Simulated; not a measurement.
**Monolayer TaSe2: images, spectra and barriers**

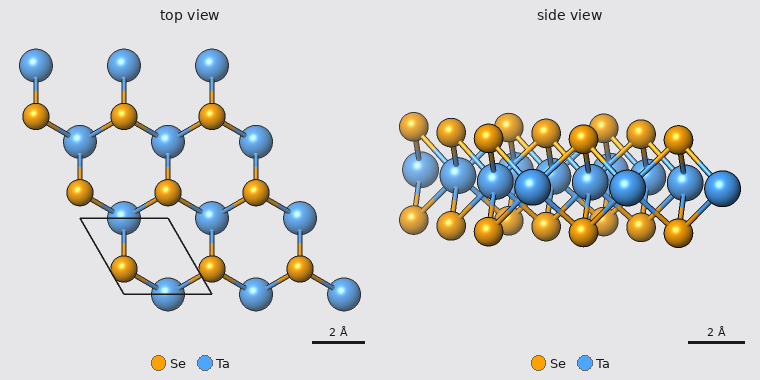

The relaxed structure from above and from the side.

Computed with an electronic-structure code, DFT PBE+D3(BJ), scalar-relativistic, plane waves, PAW. Cutoff 420 eV, 30 × 30 k-points, Gaussian smearing 0.05 eV, dipole correction. No spin polarisation; a magnetic state wasn't tried and may lie lower. Spin–orbit coupling is left out; with Ta it can shift levels and gaps. The run couldn't confirm all of its levels under its output density. The run warns that the functional's potential is rough in the thin density of the vacuum, where the tip is; weak contrasts and barriers may feel it.

Tersoff–Hamann simulation (s-wave tip); biases are sample biases. Bias windows are sharp sums over the levels of the k mesh.

```xyz
3
Lattice="3.4377 0.0000 0.0000 -1.7189 2.9786 0.0000 0.0000 0.0000 21.3579" Properties=species:S:1:pos:R:3 pbc="T T T"
Se    0.0000    0.9903    9.0000
Ta    0.0000    2.9758   10.6790
Se    0.0000    0.9903   12.3579
```

The last single point, restarted from the relaxation's density, took 4.1 min on 1 thread of Arm Neoverse N1, on a shared host, peak memory 1.2 GiB.

## 1. One image

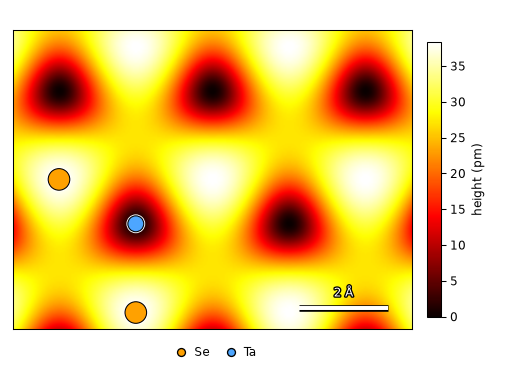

Constant-current image at a set point of 2.1 × 10⁻⁷ e/Å³ of this surface, sample bias −0.50 V. The atoms seen from above are drawn over one corner (deeper ones smaller).

> What lies under the maxima and minima of this image?

The brightest spots lie over the top Se atoms; the darkest points are over the sites above the Ta atoms 1.7 Å below the top plane. The corrugation is 38 pm at a mean tip height of 4.5 Å.

## 2. Approach curves

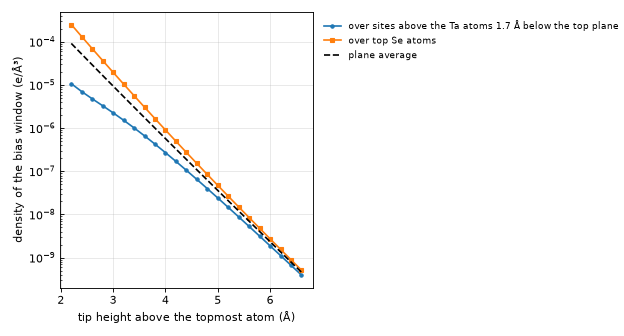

Approach curves over this surface at a sample bias of −0.25 V.

> Estimate the decay constant and the apparent barrier, and compare with the vacuum level, which the run puts 5.36 eV above zero bias.

Near 4 Å the plane average falls as exp(−2.78 z/Å), a factor of 16 per ångström, which gives an apparent barrier of 7.4 eV (0.952 eV Å² times the slope squared). The apparent barrier is above 5.36 eV. The value exceeds even the 5.61 eV between the vacuum level and the deepest states of the window, so their depth alone doesn't explain it. States away from the zone centre decay faster, since their momentum along the surface adds to the barrier, and that may account for the rest.

## 3. Barrier map

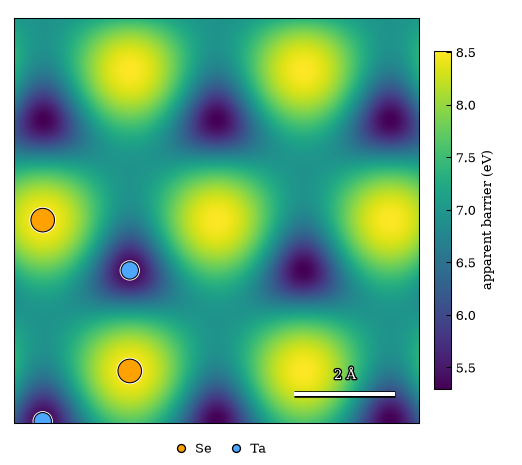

Map of the apparent barrier height, 0.952 eV Å² × (d ln I/dz)², 4.2 Å above this surface at −0.25 V; lighter colours are higher.

> Where is the apparent barrier highest and lowest, and over what range?

It is highest, 8.5 eV, over the top Se atoms, and lowest, 5.3 eV, over the sites above the Ta atoms 1.7 Å below the top plane. The vacuum level lies 5.36 eV above zero bias. The high values lie on or round the bright spots: there the density falls fastest, as the corrugation dies out with height.

## 4. Bias series

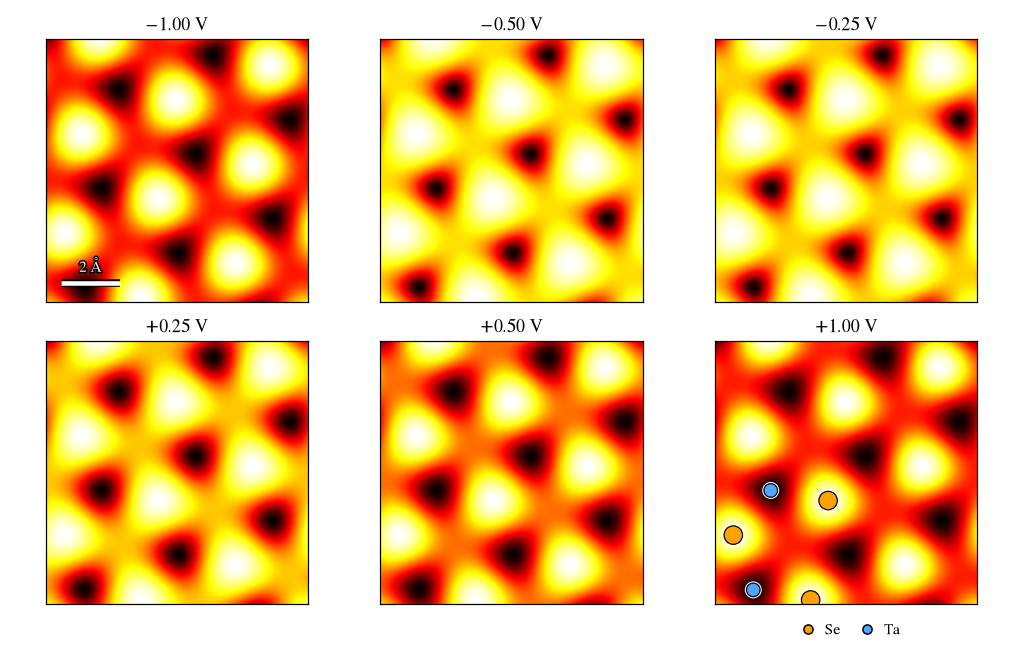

Constant-current images of this surface at 6 sample biases, each on its own colour scale; the last has the atoms seen from above drawn over one corner (deeper ones smaller).

> How do the images change with bias?

```csv
bias,set point (e/Å³),corrugation,brightest over
−1.00 V,1.3 × 10⁻⁵,31 pm,top Se atoms
−0.50 V,3.6 × 10⁻⁶,72 pm,top Se atoms
−0.25 V,2.3 × 10⁻⁶,70 pm,top Se atoms
+0.25 V,2.8 × 10⁻⁶,39 pm,top Se atoms
+0.50 V,8.7 × 10⁻⁶,26 pm,top Se atoms
+1.00 V,2.0 × 10⁻⁵,18 pm,top Se atoms
```

The sheet has states at the Fermi level, so this model gives a current down to small biases. Its work function (top face) is 5.36 eV.
